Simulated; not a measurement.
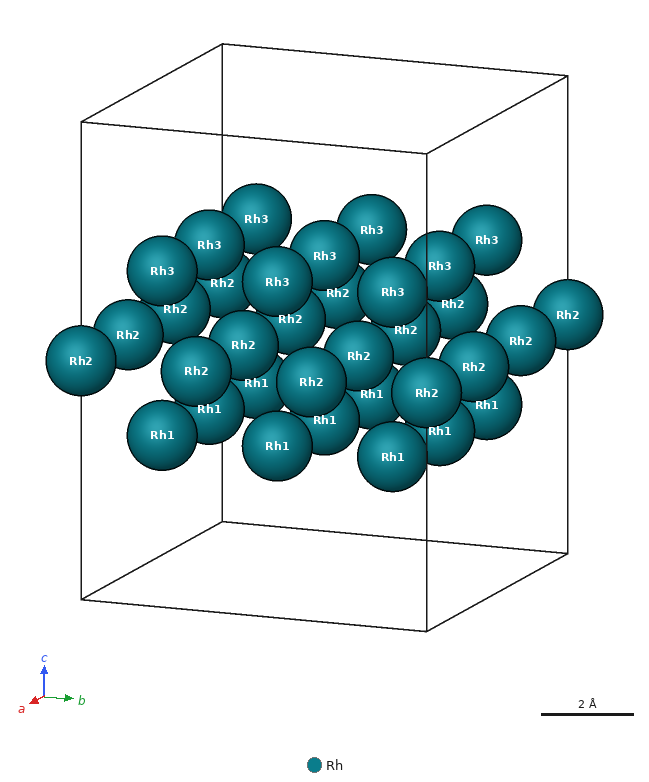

The structure (spheres-only view of the 3 × 3 repeat of the cell, with the vacuum cut short, seen slightly off an axis; atoms are numbered from 1 in the order of the input).

Rh: single-point calculation

System: Rh (slab, 3 atoms in the cell).
Method: DFT, PBE, plane waves, PAW, no spin polarisation.

The structure derives from an entry of the Crystallography Open Database. Figures and captions count atoms from 1; the log counts them from 0 in places.

## Input
```yaml
crystal:
  lattice:
    - [2.7081700568, 0.0, 0.0]
    - [0.0, 2.7081700568, 0.0]
    - [0.0, 0.0, 17.8299308236]
  atoms:
    - { symbol: Rh, position: [0.5, 0.5, 0.3925982702] }
    - { symbol: Rh, position: [0.0, 0.0, 0.4957051584] }
    - { symbol: Rh, position: [0.5, 0.5, 0.5986415059] }
basis:
  ecutwfc: 420
  xc_grid: 2
kpoints:
  mp_grid: { grid: [11, 11, 1] }
hamiltonian:
  xc: pbe
scf:
  occupations: { method: gaussian, width: 0.1 }
output:
  forces: true
  eigenvalues: true
efield:
  axis: 3
  dipole_correction: true
  ramp_width: 0.04
```

Machine: 4 threads of Arm Neoverse V1, 24 GiB of memory available, shared host.

Run as:
```bash
dft run input.yaml --threads 4 --pin off --max-ram 12288MiB --backend cpu --events-out ev --progress --plain --runs-dir out
```

## The program's output
```
Engine: dft, aarch64-unknown-linux-gnu
Pseudopotentials: kind: paw
Pseudopotential: Rh, paw, valence charge 17, recommended cutoff 420 eV (normal), Rh.paw
Functional definition: PBE
  parameter kappa = 0.804
  parameter beta = 0.06672455060314922
  exchange = pbe_x(kappa = kappa, mu = beta*pi^2/3)
  correlation = pbe_c(beta = beta)
Crystal: 3 atoms, lattice volume = 130.768 Å³
Basis set: ecut = 420 eV, 2615 PW (Γ), exchange–correlation on 40×40×240 points (8 copies of the dense FFT grid, shifted against one another)
Bands: 31, of which v1, the nominal top of the filled ones, is band 26 counted from 1 (25 counted from 0)
Symmetry: 8 space group operations
Space group: P4mm (ITA 99), of the structure as read, at distance tolerance 5.1e-5 Å
k-points: 21 of 121
Non-local potential: Rh, projectors of the file, l = 0: 3, l = 1: 2, l = 2: 2, l = 3: 1
PAW form: soft (Blöchl's): semilocal exchange-correlation on the pseudo side does not see the compensation charge
PAW one-centre angular grid: Rh, 590 points (default); XC on 64 Gauss nodes
Initial density: superposition of atomic densities (neutral atoms: chi_scale 0, normalization atom), corrected by the library's trained network
Initial wavefunctions: pseudopotential atomic-orbital guess
Functional: x = pbe(κ = 0.804, μ = 0.2195149727645171), c = pbe(β = 0.06672455060314922)
SCF iter   1: F=—  HF=-19206.534111 eV  |F-HF|=—  |Δ(HF+E_count)|=         —  Δρ=7.65e-3  dr2=5.47e-2  ethr=1.77e-3  p=0.000 e·Å  D=1.45e-4 V/Å  ΔV_dip=-0.00 eV  dr2_dipole=2.36e-6  V_vac-E_F(+/−)=4.68/4.69 eV  ⟨swp⟩=7.9  Hψ=3002  notcnv=0
efield: sawtooth ramp at fractional position 0.9756 (placed from the atoms, in the widest stretch of the axis that holds none; the zero of the levels goes with the place), width 0.0400; the density the first Hamiltonian is built on has a dipole p = 0.000 e·Å; the dipole correction subtracts the counter field D = 1.45e-4 V/Å, which shifts the + side's vacuum level by -0.00 eV against the − side's; the planar-averaged density in the ramp window peaks in size at 5.8e-5 e/Å³
preconditioner: auto → LDOS  [metal: Δε(μ)=0.014 eV  Ē_g=5.280 eV  σ=0.100 eV  W_gap=0.08  n_scr=16 (ndim 8)  ℏωp=16.9 eV  f_vac=0.598  D(μ)=6.05/eV (n_scr^D=52)  β→1.0]
SCF iter   2: F=—  HF=-19206.535157 eV  |F-HF|=—  |Δ(HF+E_count)|=   1.05e-3  Δρ=7.17e-3  dr2=5.36e-2  ethr=1.07e-4  p=0.000 e·Å  D=4.47e-4 V/Å  ΔV_dip=-0.01 eV  dr2_dipole=3.29e-5  V_vac-E_F(+/−)=4.91/4.92 eV  ⟨swp⟩=2.0  Hψ=1404  notcnv=0  defer=8
SCF iter   3: F=—  HF=-19206.527333 eV  |F-HF|=—  |Δ(HF+E_count)|=   7.82e-3  Δρ=1.35e-3  dr2=7.47e-3  ethr=1.05e-4  p=0.000 e·Å  D=1.94e-4 V/Å  ΔV_dip=-0.00 eV  dr2_dipole=2.42e-6  V_vac-E_F(+/−)=4.87/4.88 eV  ⟨swp⟩=2.0  Hψ=1005  notcnv=0  defer=8
SCF iter   4: F=—  HF=-19206.527756 eV  |F-HF|=—  |Δ(HF+E_count)|=   4.23e-4  Δρ=1.11e-3  dr2=1.44e-3  ethr=1.46e-5  p=0.000 e·Å  D=2.47e-5 V/Å  ΔV_dip=-0.00 eV  dr2_dipole=4.10e-7  V_vac-E_F(+/−)=4.93/4.93 eV  ⟨swp⟩=2.0  Hψ=925  notcnv=0  defer=8
SCF iter   5: F=—  HF=-19206.527619 eV  |F-HF|=—  |Δ(HF+E_count)|=   1.36e-4  Δρ=3.71e-4  dr2=2.49e-4  ethr=2.82e-6  p=-0.000 e·Å  D=-3.24e-5 V/Å  ΔV_dip=0.00 eV  dr2_dipole=1.71e-7  V_vac-E_F(+/−)=4.93/4.93 eV  ⟨swp⟩=2.3  Hψ=1039  notcnv=0  defer=8
SCF iter   6: F=—  HF=-19206.527836 eV  |F-HF|=—  |Δ(HF+E_count)|=   2.16e-4  Δρ=1.00e-4  dr2=8.89e-6  ethr=4.88e-7  p=-0.000 e·Å  D=-1.20e-4 V/Å  ΔV_dip=0.00 eV  dr2_dipole=1.78e-8  V_vac-E_F(+/−)=4.94/4.94 eV  ⟨swp⟩=2.0  Hψ=884  notcnv=0  defer=8
SCF iter   7: F=—  HF=-19206.527839 eV  |F-HF|=—  |Δ(HF+E_count)|=   3.94e-6  Δρ=3.21e-5  dr2=6.06e-7  ethr=1.74e-8  p=-0.000 e·Å  D=-1.27e-4 V/Å  ΔV_dip=0.00 eV  dr2_dipole=4.64e-13  V_vac-E_F(+/−)=4.94/4.94 eV  ⟨swp⟩=2.5  Hψ=1090  notcnv=0  defer=8
SCF iter   8: F=—  HF=-19206.527841 eV  |F-HF|=—  |Δ(HF+E_count)|=   1.32e-6  Δρ=1.06e-5  dr2=1.71e-7  ethr=1.96e-10  p=-0.000 e·Å  D=-1.23e-4 V/Å  ΔV_dip=0.00 eV  dr2_dipole=8.96e-11  V_vac-E_F(+/−)=4.94/4.94 eV  ⟨swp⟩=10.5  Hψ=3396  notcnv=0
SCF iter   9: F=-19206.527841 eV  HF=-19206.527841 eV  |F-HF|=1.04e-8  |Δ(HF+E_count)|=   3.08e-8  Δρ=4.27e-6  dr2=3.03e-8  ethr=1.96e-10  p=-0.000 e·Å  D=-1.22e-4 V/Å  ΔV_dip=0.00 eV  dr2_dipole=3.46e-12  V_vac-E_F(+/−)=4.94/4.94 eV  ⟨swp⟩=6.0  Hψ=2383  notcnv=0
SCF 1 converged in 9 iterations: F = -19206.527841 eV  dr2 = 3.03e-8
  greatest PAW one-centre occupation: 1.000 electrons in one spin orbital (limit 2), on the Rh atom at site 1 (counted from 0), in its partial waves of l = 0
```

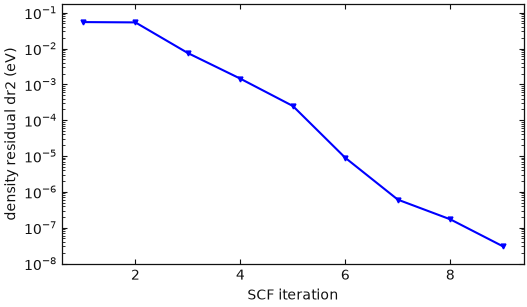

Convergence of the self-consistent field: density residual dr2 against the SCF iteration. The residual falls at every step.

```
SCF converged after 9 iterations
Free energy (F): -19206.527841 eV
Harris-Foulkes:  -19206.527841 eV  (|F-HF|=1.04e-8)
Internal energy: -19206.497044 eV  (E = F + TS)
E sigma→0 (E₀):  -19206.512442 eV
Entropy (-TS):   -0.030797 eV (-10.266 meV/atom)
Fermi energy:    3.703191 eV
Dipole field:    D = -0.000119 V/Å  (p = -0.000086 e·Å, saw-weighted, corrected)
Work function:   Φ+ = 4.9383 eV   Φ− = 4.9362 eV
Levels:          The Fermi level and band energies are counted from a zero that moves with the ramp; work functions are not
--- Per-component energies (eV) ---
  E_band       = -1187.267531
  E_kinetic    = 1716.765479
  E_local      = -51582.974126  (includes V_loc(G=0)·N_el)
  E_nonlocal   = 1068.401014
  E_hartree    = 24628.637159
  E_xc         = -662.089608
  E_vxc        = -830.650782  (∫ρ·V_xc dr)
  E_paw        = -10762.487534  (= ΣΔE_a)
  E_vpaw       = -816.073631  (= ΣTr[D̂ρ^β])
  E_aug_tail   = 0.002570  (compensation charges beyond the density's cutoff)
  E_efield     = 0.000000  (sawtooth field / dipole correction)
  E_vefield    = 0.000003  (∫n·V_field dr)
  E_ewald      = 16387.248002
  E_smearing   = -0.030797  (= −TS)
  E_closure    = -0.000000  (closes the sum)
  Σ components = -19206.527841   (vs F -19206.527841, Δ=0.00e0)
--- Forces (eV/Å), atoms counted from 1 ---
  atom   1  Rh     0.00000000    -0.00000000     0.00752249
  atom   2  Rh    -0.00000000     0.00000000    -0.02159726
  atom   3  Rh     0.00000000     0.00000000     0.01408152
  max |Σ_I F_I| component: 6.76e-6 eV/Å
--- Band table (eV; the first three rows and the last of 21) ---
  k-point 0: bands = ["-75.2319", "-74.5166", "-74.5100", "-43.1593", "-42.9551", "-42.9551", "-42.3482", "-42.2583", "-42.2583", "-42.2529", "-42.2384", "-42.2384", "-3.1728", "-1.8978", "-1.8048", "-1.1416", "-0.3530", "0.6253", "1.1649", "1.1649", "2.1422", "2.6195", "2.8330", "2.9288", "2.9288", "3.8949", "4.0996", "4.3187", "4.3565", "4.3565", "6.2044"]
  k-point 1: bands = ["-75.2288", "-74.5139", "-74.5077", "-43.1551", "-42.9900", "-42.9512", "-42.3400", "-42.2935", "-42.2673", "-42.2559", "-42.2455", "-42.2375", "-2.9747", "-1.7779", "-1.6380", "-1.0063", "-0.2505", "0.7230", "1.0303", "1.1893", "2.3053", "2.4391", "2.5076", "2.6609", "3.1959", "3.6792", "3.7774", "4.2046", "4.4531", "4.5942", "6.8620"]
  k-point 2: bands = ["-75.2202", "-74.5066", "-74.5013", "-43.1459", "-43.0799", "-42.9407", "-42.3616", "-42.3574", "-42.3047", "-42.2534", "-42.2493", "-42.2350", "-2.4740", "-1.5247", "-1.0888", "-0.9545", "0.3304", "0.8824", "0.9929", "1.2375", "1.9458", "1.9764", "2.3059", "2.7686", "3.2371", "3.2468", "3.3308", "4.0368", "4.5081", "5.4582", "7.9368"]
  k-point 20: bands = ["-75.1590", "-74.4503", "-74.4467", "-43.2955", "-43.2950", "-43.0083", "-42.5749", "-42.5699", "-42.5330", "-42.5300", "-42.2751", "-42.2699", "-2.0120", "-1.4973", "-1.4194", "-1.4141", "-0.4855", "0.7661", "0.7848", "3.0170", "3.4534", "3.4559", "3.6594", "3.9438", "4.2694", "4.8272", "4.9656", "8.0456", "8.9627", "11.3900", "12.4756"]
```

## Results in brief

| quantity | value |
| --- | --- |
| outcome | converged |
| electrons treated | 51 |
| free energy | −19206.5278 eV |
| Fermi energy | 3.703 eV |
| gap on the k-point mesh | none (metallic) |
| largest force (length of the vector) | 0.022 eV/Å |
| wall time | 2.3 s (CPU time 8.5 s) |
| peak memory | 0.38 GiB |

## Remarks

Settings chosen away from the usual ones: basis.xc_grid set to 2.
